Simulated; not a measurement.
# Th2TeN2: photoexcited carriers and the lattice

Aim: how do the phonons, stress and gap of Th2TeN2 respond when electrons are lifted over the gap?

Main program and level: unnamed code; DFT PBEsol, scalar-relativistic, plane waves, PAW.

**1. The starting structure**

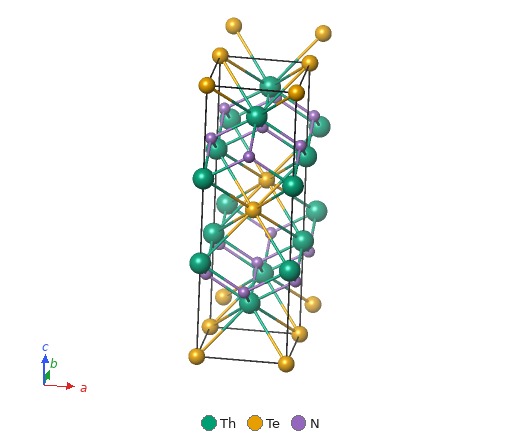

The cell as given, slightly off an axis (thorium teal, tellurium orange, nitrogen purple). 1×2×1 cells are drawn. This picture shows the conventional cell, with its axes. Some periodic images of atoms are drawn too.

**2. Run at the given cell**

The cell keeps its given size, so that the results do not carry the functional's error in volume. The ions relax in it.

input.yaml reads:

```yaml
crystal:
  lattice:
    - [-2.04695, 2.04695, 6.507]
    - [2.04695, -2.04695, 6.507]
    - [2.04695, 2.04695, -6.507]
  atoms:
    - { symbol: Th, position: [0.344, 0.344, 0.0] }
    - { symbol: Th, position: [0.656, 0.656, 0.0] }
    - { symbol: Te, position: [0.0, 0.0, 0.0] }
    - { symbol: "N", position: [0.25, 0.75, 0.5] }
    - { symbol: "N", position: [0.75, 0.25, 0.5] }
kpoints:
  mp_grid: { grid: [10, 10, 10] }
hamiltonian:
  xc: pbesol
scf:
  occupations: { method: gaussian, width: 0.02 }
output:
  forces: true
  stress: true
  eigenvalues: true
  populations: true
relax:
  adjacent_minimum: "off"
  f_tol: 0.001
  max_steps: 60
```

Launch:

```console
$ dft run input.yaml --threads 4 --pin off --max-ram 9216MiB --backend cpu --events-out ev --progress --plain --runs-dir out
```

Numbers of over 12 decimals in the logs are rounded to 6 here.

Log:

```text
Warning: output.stress: scf.convergence.dr2_threshold = 1e-9 eV (the default of a walk held to its f_tol) is looser than the 5e-10 eV advised for a printed stress (1e-10 eV for each atom of the cell: 5). What an SCF threshold leaves in a stress goes as its square root, and in the free energy as the threshold itself, and one threshold admits the most on a small cell: [figures from the program's tests cut] Every solve  [...]
basis.fft_grid_basis auto: the FFT boxes are laid along the combinations [[1, 0, 1], [0, 1, 1], [0, 0, 1]] of the cell's own vectors, 4.094, 4.094 and 7.122 Å long. The dense box has 30×30×48 points. Along the cell's own vectors, as sized, it would have 48×48×48, 2.56 times as many. Of the 16 symmetry operations that the crystal satisfies within crystal.symmetry.tolerance (time reversal apart; of a slab, those that k [...]
Th: projections on atomic orbitals take those of the free atom [Xe 4f14 5d10] 5f0 6s2 6p6 6d2 7s2, of charge +0.00 (hamiltonian.pseudopotentials.projection_atoms); the dataset's partial waves leave at most 9.8e-5 of an orbital's norm unspanned inside its sphere
Engine: dft, aarch64-unknown-linux-gnu
Pseudopotentials: kind: paw
Pseudopotential: Th, paw, valence charge 12, recommended cutoff 420 eV (normal), Th.paw
Pseudopotential: Te, paw, valence charge 16, recommended cutoff 420 eV (normal), Te.paw
Pseudopotential: N, paw, valence charge 5, recommended cutoff 420 eV (normal), N.paw
Functional definition: PBEsol
  exchange = pbesol_x
  correlation = pbesol_c
Crystal: 5 atoms, lattice volume = 109.057 Å³
Basis set: ecut = 420 eV, 2137 PW (Γ), FFT grids on a1+a3, a2+a3, a3, exchange–correlation on 60×60×96 points (8 copies of the dense FFT grid, shifted against one another)
Bands: 30, of which v1, the nominal top of the filled ones, is band 25 counted from 1 (24 counted from 0)
Symmetry: 16 space group operations
Space group: I4/mmm (ITA 139), of the structure as read, at distance tolerance 4.8e-5 Å
k-points: 102 of 1000
Non-local potential: Th, projectors of the file, l = 0: 3, l = 1: 2, l = 2: 2, l = 3: 3
Non-local potential: Te, projectors of the file, l = 0: 2, l = 1: 2, l = 2: 2, l = 3: 2
Non-local potential: N, projectors of the file, l = 0: 2, l = 1: 2, l = 2: 1
PAW form: soft (Blöchl's): semilocal exchange-correlation on the pseudo side does not see the compensation charge
PAW frozen core: Th, regenerated for the run's functional, and the local potential with it (the file was generated under x = pbe(κ = 0.804, μ = 0.219515), c = pbe(β = 0.066725))
PAW frozen core: Te, regenerated for the run's functional, and the local potential with it (the file was generated under x = pbe(κ = 0.804, μ = 0.219515), c = pbe(β = 0.066725))
PAW frozen core: N, regenerated for the run's functional, and the local potential with it (the file was generated under x = pbe(κ = 0.804, μ = 0.219515), c = pbe(β = 0.066725))
PAW one-centre angular grid: Th, 590 points (default); XC on 64 Gauss nodes
PAW one-centre angular grid: Te, 590 points (default); XC on 64 Gauss nodes
PAW one-centre angular grid: N, 110 points (default); XC on 64 Gauss nodes
Initial density: superposition of atomic densities (neutral atoms: chi_scale 0, normalization atom), corrected by the library's trained network
Initial wavefunctions: pseudopotential atomic-orbital guess
Functional: x = pbesol(κ = 0.804, μ = 0.123457), c = pbesol(β = 0.046)
SCF iter   1: F=—  HF=-33779.859743 eV  |F-HF|=—  |Δ(HF+E_count)|=         —  Δρ=1.05e-2  dr2=1.36e-1  ethr=1.77e-3  ⟨swp⟩=7.4  Hψ=14740  notcnv=0
preconditioner: auto → Resta (q_TF=auto, 2.396 Å⁻¹)  ε∞=4.8  [insulator: Δε(μ)=1.085 eV  Ē_g=10.980 eV  σ=0.020 eV  W_gap=1.00  n_scr=32 (ndim 8)  ℏωp=21.3 eV  f_vac=0.000  D(μ)=0.00/eV (n_scr^D=0)  ε∞_Penn≈4.8]
SCF iter   2: F=—  HF=-33779.837513 eV  |F-HF|=—  |Δ(HF+E_count)|=   2.22e-2  Δρ=3.95e-3  dr2=1.73e-2  ethr=2.71e-4  ⟨swp⟩=3.2  Hψ=5830  notcnv=0  defer=102
SCF iter   3: F=—  HF=-33779.835540 eV  |F-HF|=—  |Δ(HF+E_count)|=   1.97e-3  Δρ=1.74e-3  dr2=2.29e-3  ethr=3.46e-5  ⟨swp⟩=3.0  Hψ=4813  notcnv=0  defer=102
SCF iter   4: F=—  HF=-33779.836163 eV  |F-HF|=—  |Δ(HF+E_count)|=   6.23e-4  Δρ=2.46e-4  dr2=6.37e-5  ethr=4.59e-6  ⟨swp⟩=2.1  Hψ=4570  notcnv=0  defer=102
SCF iter   5: F=—  HF=-33779.836197 eV  |F-HF|=—  |Δ(HF+E_count)|=   3.36e-5  Δρ=5.16e-5  dr2=3.13e-6  ethr=1.27e-7  ⟨swp⟩=2.2  Hψ=4888  notcnv=0  defer=102
SCF iter   6: F=—  HF=-33779.836198 eV  |F-HF|=—  |Δ(HF+E_count)|=   1.25e-6  Δρ=9.45e-6  dr2=1.02e-7  ethr=6.25e-9  ⟨swp⟩=2.2  Hψ=4492  notcnv=0  defer=102
SCF iter   7: F=-33779.836198 eV  HF=-33779.836198 eV  |F-HF|=8.22e-10  |Δ(HF+E_count)|=   4.12e-8  Δρ=1.66e-6  dr2=2.96e-9  ethr=2.00e-10  ⟨swp⟩=12.7  Hψ=14553  notcnv=0
SCF 1 converged in 7 iterations: F = -33779.836198 eV  dr2 = 2.96e-9
  greatest PAW one-centre occupation: 0.998 electrons in one spin orbital (limit 2), on the Te atom at site 2 (counted from 0), in its partial waves of l = 2
relax step   1: F+E_penalty+E_count = -33779.83619784 eV  Δ(F+E_penalty+E_count) = +0.000e0 eV  max|allowed force component| = 2.433e0 eV/Å  Δτ_max = 0.0000 Å  (7 SCF iters, dr2 threshold 1.00e-7 eV, accepted)
Initial density: handed on by an earlier stage of this run
Initial wavefunctions: those handed on with the density
iter 1 solved again at ethr=1.04e-3 eV; its pass at ethr=3.10e-3 eV (dr2=5.22e-1 eV) is discarded
SCF iter   1: F=—  HF=-33779.893056 eV  |F-HF|=—  |Δ(HF+E_count)|=         —  Δρ=2.23e-2  dr2=5.27e-1  ethr=1.04e-3  ⟨swp⟩=1.2  Hψ=19427  notcnv=0  defer=57
preconditioner: auto → Resta (q_TF=auto, 2.396 Å⁻¹)  ε∞=4.4  [insulator: Δε(μ)=1.592 eV  Ē_g=11.513 eV  σ=0.020 eV  W_gap=1.00  n_scr=32 (ndim 8)  ℏωp=21.3 eV  f_vac=0.000  D(μ)=0.00/eV (n_scr^D=0)  ε∞_Penn≈4.4]
SCF iter   2: F=—  HF=-33779.793361 eV  |F-HF|=—  |Δ(HF+E_count)|=   9.97e-2  Δρ=8.27e-3  dr2=4.94e-2  ethr=1.04e-3  ⟨swp⟩=3.0  Hψ=4781  notcnv=0  defer=59
SCF iter   3: F=—  HF=-33779.784751 eV  |F-HF|=—  |Δ(HF+E_count)|=   8.61e-3  Δρ=4.24e-3  dr2=1.18e-2  ethr=9.89e-5  ⟨swp⟩=3.6  Hψ=5982  notcnv=0  defer=102
SCF iter   4: F=—  HF=-33779.784302 eV  |F-HF|=—  |Δ(HF+E_count)|=   4.50e-4  Δρ=1.87e-3  dr2=2.46e-3  ethr=2.36e-5  ⟨swp⟩=2.3  Hψ=3436  notcnv=0  defer=102
SCF iter   5: F=—  HF=-33779.784167 eV  |F-HF|=—  |Δ(HF+E_count)|=   1.35e-4  Δρ=4.12e-4  dr2=1.26e-4  ethr=4.92e-6  ⟨swp⟩=2.8  Hψ=5212  notcnv=0  defer=102
SCF iter   6: F=-33779.784170 eV  HF=-33779.784171 eV  |F-HF|=4.58e-7  |Δ(HF+E_count)|=   3.89e-6  Δρ=4.99e-5  dr2=2.22e-6  ethr=2.00e-7  ⟨swp⟩=12.1  Hψ=18228  notcnv=0
SCF 2 converged in 6 iterations: F = -33779.784170 eV  dr2 = 2.22e-6
relax step   2: F+E_penalty+E_count = -33779.78417021 eV  Δ(F+E_penalty+E_count) = +5.203e-2 eV  max|allowed force component| = 2.801e0 eV/Å  Δτ_max = 0.1950 Å  (6 SCF iters, dr2 threshold 1.00e-4 eV, rejected (line search))
SCF iter   1: F=—  HF=-33780.095061 eV  |F-HF|=—  |Δ(HF+E_count)|=         —  Δρ=1.17e-2  dr2=1.47e-1  ethr=2.77e-3  ⟨swp⟩=7.0  Hψ=11447  notcnv=0  defer=1
preconditioner: auto → Resta (q_TF=auto, 2.396 Å⁻¹)  ε∞=4.6  [insulator: Δε(μ)=1.464 eV  Ē_g=11.194 eV  σ=0.020 eV  W_gap=1.00  n_scr=32 (ndim 8)  ℏωp=21.3 eV  f_vac=0.000  D(μ)=0.00/eV (n_scr^D=0)  ε∞_Penn≈4.6]
SCF iter   2: F=—  HF=-33780.070019 eV  |F-HF|=—  |Δ(HF+E_count)|=   2.50e-2  Δρ=4.47e-3  dr2=1.48e-2  ethr=2.95e-4  ⟨swp⟩=2.5  Hψ=5573  notcnv=0  defer=101
SCF iter   3: F=—  HF=-33780.067378 eV  |F-HF|=—  |Δ(HF+E_count)|=   2.64e-3  Δρ=2.31e-3  dr2=3.29e-3  ethr=2.96e-5  ⟨swp⟩=3.2  Hψ=4960  notcnv=0  defer=102
SCF iter   4: F=—  HF=-33780.067167 eV  |F-HF|=—  |Δ(HF+E_count)|=   2.11e-4  Δρ=1.01e-3  dr2=6.66e-4  ethr=6.57e-6  ⟨swp⟩=2.1  Hψ=3361  notcnv=0  defer=102
SCF iter   5: F=—  HF=-33780.067120 eV  |F-HF|=—  |Δ(HF+E_count)|=   4.74e-5  Δρ=2.19e-4  dr2=3.15e-5  ethr=1.33e-6  ⟨swp⟩=2.4  Hψ=5027  notcnv=0  defer=102
SCF iter   6: F=—  HF=-33780.067132 eV  |F-HF|=—  |Δ(HF+E_count)|=   1.24e-5  Δρ=3.08e-5  dr2=7.64e-7  ethr=6.30e-8  ⟨swp⟩=2.9  Hψ=5457  notcnv=0  defer=102
SCF iter   7: F=-33780.067132 eV  HF=-33780.067132 eV  |F-HF|=8.62e-9  |Δ(HF+E_count)|=   7.99e-8  Δρ=4.13e-6  dr2=1.67e-8  ethr=2.00e-10  ⟨swp⟩=13.6  Hψ=16590  notcnv=0
SCF 3 converged in 7 iterations: F = -33780.067132 eV  dr2 = 1.67e-8
relax step   3: F+E_penalty+E_count = -33780.06713193 eV  Δ(F+E_penalty+E_count) = -2.309e-1 eV  max|allowed force component| = 4.177e-2 eV/Å  Δτ_max = 0.0951 Å  (7 SCF iters, dr2 threshold 1.00e-7 eV, accepted)
[...]
relax step   4: F+E_penalty+E_count = -33780.06719615 eV  Δ(F+E_penalty+E_count) = -6.422e-5 eV  max|allowed force component| = 1.705e-3 eV/Å  Δτ_max = 0.0015 Å  (5 SCF iters, dr2 threshold 1.09e-7 eV, accepted)
[...]
relax step   5: F+E_penalty+E_count = -33780.06719615 eV  Δ(F+E_penalty+E_count) = -2.838e-10 eV  max|allowed force component| = 1.692e-3 eV/Å  Δτ_max = 0.0000 Å  (3 SCF iters, accepted)
SCF iter   1: F=—  HF=-33780.067185 eV  |F-HF|=—  |Δ(HF+E_count)|=         —  Δρ=1.21e-5  dr2=1.63e-7  ethr=2.80e-9  ⟨swp⟩=3.0  Hψ=10173  notcnv=0  defer=83
preconditioner: auto → Resta (q_TF=auto, 2.396 Å⁻¹)  ε∞=4.6  [insulator: Δε(μ)=1.570 eV  Ē_g=11.251 eV  σ=0.020 eV  W_gap=1.00  n_scr=32 (ndim 8)  ℏωp=21.3 eV  f_vac=0.000  D(μ)=0.00/eV (n_scr^D=0)  ε∞_Penn≈4.6]
SCF iter   2: F=—  HF=-33780.067196 eV  |F-HF|=—  |Δ(HF+E_count)|=   1.09e-5  Δρ=4.68e-6  dr2=1.78e-8  ethr=3.26e-10  ⟨swp⟩=2.0  Hψ=5088  notcnv=0  defer=83
SCF iter   3: F=—  HF=-33780.067196 eV  |F-HF|=—  |Δ(HF+E_count)|=   3.37e-9  Δρ=2.40e-6  dr2=3.64e-9  ethr=3.55e-11  ⟨swp⟩=2.0  Hψ=4789  notcnv=0  defer=83
SCF iter   4: F=-33780.067196 eV  HF=-33780.067196 eV  |F-HF|=1.46e-11  |Δ(HF+E_count)|=  2.04e-10  Δρ=6.30e-7  dr2=2.62e-10  ethr=2.00e-12  ⟨swp⟩=8.0  Hψ=13907  notcnv=0
SCF 6 converged in 4 iterations: F = -33780.067196 eV  dr2 = 2.62e-10
relax step   6: F+E_penalty+E_count = -33780.06719623 eV  Δ(F+E_penalty+E_count) = -7.457e-8 eV  max|allowed force component| = 8.915e-4 eV/Å  Δτ_max = 0.0001 Å  (4 SCF iters, accepted)
SCF converged after 4 iterations
Free energy (F): -33780.067196 eV
Harris-Foulkes:  -33780.067196 eV  (|F-HF|=1.46e-11)
Internal energy: -33780.067196 eV  (E = F + TS)
E sigma→0 (E₀):  -33780.067196 eV
Fermi energy:    12.998369 eV
--- Per-component energies (eV) ---
  E_band       = -202.561109
  E_kinetic    = 898.056808
  E_local      = -2319.061639  (includes V_loc(G=0)·N_el)
  E_nonlocal   = 105.551601
  E_hartree    = 1121.922557
  E_xc         = -1017.411046
  E_vxc        = -615.727796  (∫ρ·V_xc dr)
  E_paw        = -28578.462705  (= ΣΔE_a)
  E_vpaw       = -515.225382  (= ΣTr[D̂ρ^β])
  E_aug_tail   = -0.000022  (compensation charges beyond the density's cutoff)
  E_ewald      = -3991.368421
  E_core_change = 0.705670  (= ΣΔE_core)
  E_smearing   = -0.000000  (= −TS)
  E_closure    = -0.000000  (closes the sum)
  Σ components = -33780.067196   (vs F -33780.067196, Δ=0.00e0)
--- Forces (eV/Å), atoms counted from 1 ---
  atom   1  Th     0.00000000     0.00000000    -0.00089146
  atom   2  Th     0.00000000     0.00000000     0.00089146
  atom   3  Te    -0.00000000     0.00000000     0.00000000
  atom   4  N     -0.00000000     0.00000000     0.00000000
  atom   5  N     -0.00000000     0.00000000     0.00000000
  max |Σ_I F_I| component: 8.67e-18 eV/Å
--- Stress (GPa, compression-positive) ---
       -2.397647       0.000000       0.000000
        0.000000      -2.397647       0.000000
        0.000000       0.000000      -1.547283
  P = ⅓ Tr σ = -2.1142 GPa (-21.142 kbar)
--- Band table (eV; the first three rows and the last of 102) ---
  k-point 0: bands = [... 21 lower, 10.2493, 11.4870, 12.2131, 12.2131, 13.7834, 14.7002, 14.8162, 14.8716, ... 1 higher]
  k-point 1: bands = [... 21 lower, 10.3684, 11.4489, 11.4893, 11.8846, 14.0534, 14.8807, 15.0788, 15.1073, ... 1 higher]
  k-point 2: bands = [... 21 lower, 10.3896, 10.5044, 11.1911, 11.5486, 14.3047, 14.9606, 15.0389, 15.1507, ... 1 higher]
  k-point 101: bands = [... 21 lower, 10.7039, 10.7039, 11.7989, 11.7989, 13.8807, 13.9125, 14.8718, 15.4560, ... 1 higher]
--- Relaxed structure (6 steps of the walk, 5 accepted, 0 SCFs on fresh bases) ---
  F+E_penalty+E_count = -33780.06719623 eV   max|allowed force component| = 8.915e-4 eV/Å
  atoms:
    - { symbol: Th, position: [0.336816, 0.336816, 0] }
    - { symbol: Th, position: [0.663184, 0.663184, 0] }
    - { symbol: Te, position: [-2.132747473154212e-19, -2.132747473154212e-19, 0] }
    - { symbol: N, position: [0.25, 0.75, 0.5] }
    - { symbol: N, position: [0.75, 0.25, 0.5] }
--- Löwdin populations: 5 sites ---
  site symbol       q [e]
     0     Th     11.3786
     1     Th     11.3786
     2     Te     16.2923
     3      N      5.4267
     4      N      5.4267
  spilling = 0.001939 (of n_electrons = 50.000000)
```

The job ended after 27 s (4 threads of Arm Neoverse V2, shared host; peak memory 0.63 GiB; 1.8 min of CPU time).

Step by step:

| step | energy less that of the first step (eV) | largest force component (eV/Å) |
| --- | --- | --- |
| 1 | 0.0000 | 2.4333 |
| 2 | 0.0520 | 2.8012 |
| 3 | -0.2309 | 0.0418 |
| 4 | -0.2310 | 0.0017 |
| 5 | -0.2310 | 0.0017 |
| 6 | -0.2310 | 0.0009 |

Relaxation step 2 was tried and not accepted.

The run keeps the 16 symmetry operations that it works with, so distortions that break them were not tested.

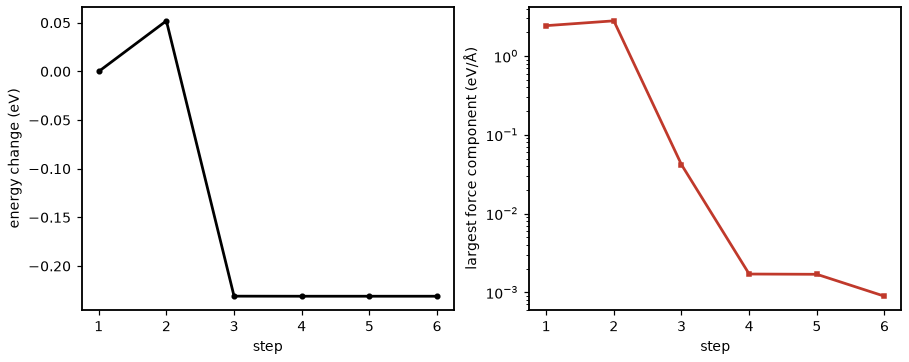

Energy and largest force along the relaxation.

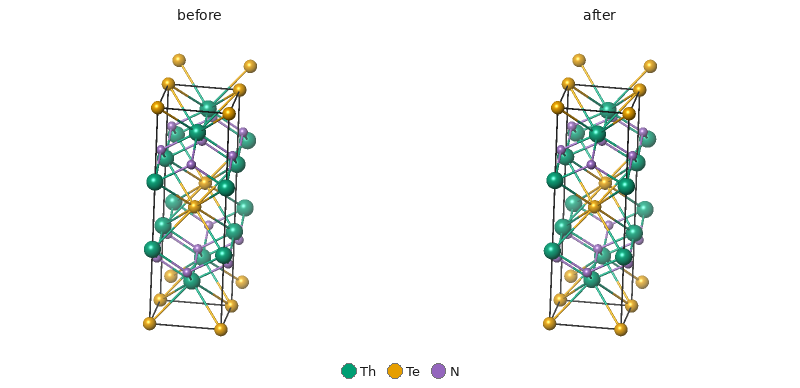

Before and after, at one scale.

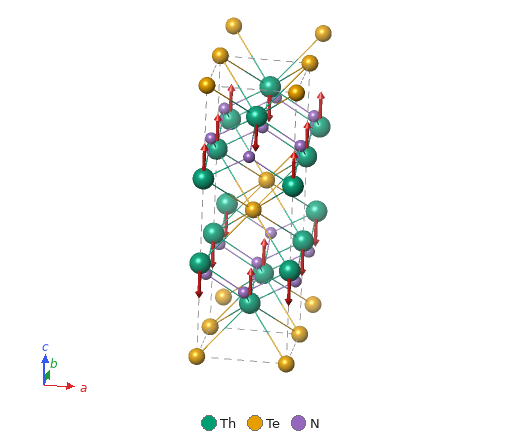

Displacements in the relaxation, exaggerated; the longest in the cell stands for 0.09 Å. 1×2×1 conventional cells are drawn. Some periodic images of atoms are drawn too.

The atoms that moved most (Å):

| atom | dx | dy | dz | length |
| --- | --- | --- | --- | --- |
| Th1 | 0.000 | 0.000 | -0.093 | 0.093 |
| Th2 | 0.000 | 0.000 | 0.093 | 0.093 |

Final coordinates:

```xyz
5
Lattice="-2.0469 2.0469 6.5070 2.0469 -2.0469 6.5070 2.0469 2.0469 -6.5070" Properties=species:S:1:pos:R:3 pbc="T T T"
Th    0.0000    0.0000    4.3833
Th    0.0000    0.0000    8.6307
Te    0.0000    0.0000    0.0000
N     2.0469    0.0000    3.2535
N     0.0000    2.0469    3.2535
```

Numbers from this step:

```yaml
free_energy: -33780.0672 eV
pressure: -2.114 GPa
energy_per_atom: -6756.0134 eV
volume_per_atom: 21.81 Å³/atom
vbm_k: 0, 0, 0
cbm_k: 0, 0, 0
gap_on_the_ground_state_mesh: 1.570 eV
direct_gap_on_the_ground_state_mesh: 1.570 eV
```

The relaxation ends 46 meV an atom lower, with a largest force component of 8.9e-4 eV/Å.

**3. Self-consistent run, excited electrons 0 e/cell**

A self-consistent run at this geometry gives its density, potential and energy.

input.yaml, the sections that differ from step 2:

```yaml
crystal:
  lattice:
    - [-2.04695, 2.04695, 6.507]
    - [2.04695, -2.04695, 6.507]
    - [2.04695, 2.04695, -6.507]
  atoms:
    - { symbol: Th, position: [0.3368163338, 0.3368163338, 0.0] }
    - { symbol: Th, position: [0.6631836662, 0.6631836662, 0.0] }
    - { symbol: Te, position: [0.0, 0.0, 0.0] }
    - { symbol: "N", position: [0.25, 0.75, 0.5] }
    - { symbol: "N", position: [0.75, 0.25, 0.5] }
scf:
  occupations: { method: fermi_dirac, width: 0.026 }
  n_extra_bands: 11
# kpoints, hamiltonian, output: as in step 2
# relax: removed
```

Log:

```text
[...]
Crystal: 5 atoms, lattice volume = 109.057 Å³
Basis set: ecut = 420 eV, 2137 PW (Γ), FFT grids on a1+a3, a2+a3, a3, exchange–correlation on 60×60×96 points (8 copies of the dense FFT grid, shifted against one another)
Bands: 36, of which v1, the nominal top of the filled ones, is band 25 counted from 1 (24 counted from 0)
Symmetry: 16 space group operations
[...]
k-points: 102 of 1000
[...]
SCF iter   1: F=—  HF=-33780.087190 eV  |F-HF|=—  |Δ(HF+E_count)|=         —  Δρ=9.54e-3  dr2=1.11e-1  ethr=1.77e-3  ⟨swp⟩=6.8  Hψ=16813  notcnv=0  defer=13
[...]
SCF iter   7: F=-33780.067196 eV  HF=-33780.067196 eV  |F-HF|=2.98e-10  |Δ(HF+E_count)|=   3.80e-8  Δρ=2.14e-6  dr2=5.57e-9  ethr=2.00e-10  ⟨swp⟩=11.4  Hψ=19515  notcnv=0
SCF 1 converged in 7 iterations: F = -33780.067196 eV  dr2 = 5.57e-9
[...]
SCF converged after 7 iterations
Free energy (F): -33780.067196 eV
[...]
Internal energy: -33780.067196 eV  (E = F + TS)
E sigma→0 (E₀):  -33780.067196 eV
Fermi energy:    13.015715 eV
[...]
--- Forces (eV/Å), atoms counted from 1 ---
  atom   1  Th    -0.00000000    -0.00000000    -0.00091203
  atom   2  Th     0.00000000    -0.00000000     0.00091203
  atom   3  Te     0.00000000     0.00000000     0.00000000
  atom   4  N     -0.00000000    -0.00000000     0.00000000
  atom   5  N     -0.00000000     0.00000000     0.00000000
  max |Σ_I F_I| component: 1.34e-17 eV/Å
--- Stress (GPa, compression-positive) ---
       -2.397666       0.000000       0.000000
        0.000000      -2.397666       0.000000
        0.000000       0.000000      -1.547282
  P = ⅓ Tr σ = -2.1142 GPa (-21.142 kbar)
--- Band table (eV; the first three rows and the last of 102) ---
  k-point 0: bands = [... 21 lower, 10.2493, 11.4870, 12.2131, 12.2131, 13.7834, 14.7002, 14.8162, 14.8716, ... 7 higher]
  k-point 1: bands = [... 21 lower, 10.3684, 11.4489, 11.4892, 11.8846, 14.0534, 14.8807, 15.0788, 15.1073, ... 7 higher]
  k-point 2: bands = [... 21 lower, 10.3896, 10.5044, 11.1911, 11.5485, 14.3047, 14.9606, 15.0389, 15.1507, ... 7 higher]
  k-point 101: bands = [... 21 lower, 10.7038, 10.7038, 11.7989, 11.7989, 13.8807, 13.9125, 14.8718, 15.4560, ... 7 higher]
--- Löwdin populations: 5 sites ---
  site symbol       q [e]
     0     Th     11.3786
     1     Th     11.3786
     2     Te     16.2923
     3      N      5.4267
     4      N      5.4267
  spilling = 0.001939 (of n_electrons = 50.000000)
```

It took 5.9 s on 4 threads; peak memory 0.64 GiB.

In the SCF lines HF is the Harris–Foulkes energy and dr2 the Hartree energy of the density residual, in eV; the loop may stop once dr2 is under the threshold and the program's other checks hold. Hψ counts applications of the Hamiltonian.

At this level the gap is 1.57 eV on the k-mesh of the self-consistent run, which can miss the band edges.

(Part 1 of 2 ends here.)

[Launcher and loader lines and one remark on files are left out of these logs.]

[Logs are printed without paths, hosts, clocks, repeated set-up lines and the standing remarks that a program may print on its own settings, such as how far it seeks lower states.]

[Hosts, paths, dates, database ids (printed as entryN), source tags and the programs' standing remarks are cut or masked in the printed files.]
